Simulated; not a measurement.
# AlH− (doublet): trial inputs and their diagnosis

2 inputs are run for AlH− (doublet) as typed; the log has to tell whether the result can be used and what must change.

The runs use an electronic-structure code, Gaussian basis; the settings change from run to run.

16 further runs of the same task are left out: 3 for a known fault of the program, 4 that didn't finish, 9 set aside as unsound or not needed.

### Step 1. The system

The geometry is a PBE0/def2-TZVPD stationary point (not a proven minimum).

2 atoms, charge -1, spin multiplicity 2.

Atoms are counted from 1 here; the program's logs count them from 0.

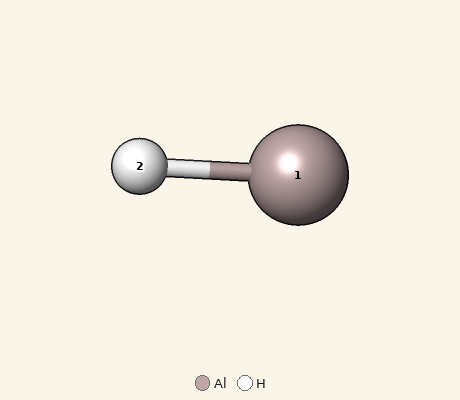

The structure; aluminium light grey, hydrogen white; atoms are numbered from 1 in the order of the file.

### Step 2. Attempt 1

in.yaml reads:

```yaml
crystal:
  periodic: [false, false, false]
  atoms:
    - {symbol: Al, position_ang: [0.000000, 0.000000, 0.000000]}
    - {symbol: H, position_ang: [0.000000, 0.000000, 1.706067]}
basis:
  gaussian: {orbitals: aug-cc-pVDZ, fitting: {mean_field: def2-universal-jkfit}}
total_charge: -1
magnetization: {spin_polarized: false, initial_magnetization: 1}
correlation: {method: sc_nevpt2, electrons: outside_noble_gas, active_space: {window: {electrons: 3, orbitals: 3}, states: [{multiplicity: 2, weights: [1, 1]}], root: 2}}
scf: {omitted_lower_state_checks: [cluster_reference]}
```

Command:

```bash
dft run in.yaml --threads 1 --pin off --events-out ev --progress --plain --max-ram 2393MiB
```

The log of the run:

```text
Error: the active space averages no state 2, counted from zero
```

It took 0.04 s on 1 thread of Intel Xeon at 2.50GHz, shared host.

Diagnosis: The run was refused. The root asked for lies beyond the states averaged. Cure: average more states or name a lower root.

### Step 3. Attempt 2

in.yaml reads:

```yaml
crystal:
  periodic: [false, false, false]
  atoms:
    - {symbol: Al, position_ang: [0.000000, 0.000000, 0.000000]}
    - {symbol: H, position_ang: [0.000000, 0.000000, 3.223955]}
basis:
  gaussian: {orbitals: def2-mTZVP}
total_charge: -1
magnetization: {spin_polarized: true, initial_magnetization: 1}
correlation: {method: mp2, electrons: valence}
```

Launched as before.

The log of the run, cut to the lines that bear on the results:

```text
Functional definition: HF
  name "HF"
  cite "Fock, Z. Phys. 61, 126 (1930) doi:10.1007/BF01340294"
  parent pbe
[...]
229 factors; integrals over basis functions are off by at most 2.2e-4 eV
[...]
mean field -6595.44955224 eV, -242.3783004884 hartree, gradient 9.3e-6 eV, S^2 1.164538; 18 other end points of the search recorded, 0 dependent functions left out
5 core orbitals not correlated: weight in the atoms' cores, before any rotation towards them, 1.000 or more for the frozen orbitals, at most 0.000 for the correlated occupied ones
reference -6595.44955224 eV, -242.3783004884 hartree; 3, 2 occupied and 17, 18 virtual orbitals, 229 factors
second order -0.95134120 eV of doubles, -0.00000000 eV of singles
Total energy: -6596.40089344 eV, -242.4132616328 hartree
```

Wall time 2.5 s (1 thread of Intel Xeon at 2.50GHz, shared host).

Diagnosis: The run converged, which proves nothing about the input. The coordinates are scaled by the bohr-ångström factor. The shortest distance is 3.22 Å, against 1.71 Å in the geometry of step 1. Its energy belongs to another geometry. Fix: restore the coordinates in ångström.

### Step 4. How the runs ended

```csv
attempt,level,ended,cause,time
1,"NEVPT2(3,3)/aug-cc-pVDZ",refused,the root asked for lies beyond the states averaged,0.04 s
2,MP2 on UHF/def2-mTZVP,converged,the coordinates are scaled by the bohr-ångström factor,2.5 s
```

1 refused, 1 converged. The input that converges on a wrong geometry or spin is the dangerous one: no error points at it, so geometry and ⟨S²⟩ have to be checked.
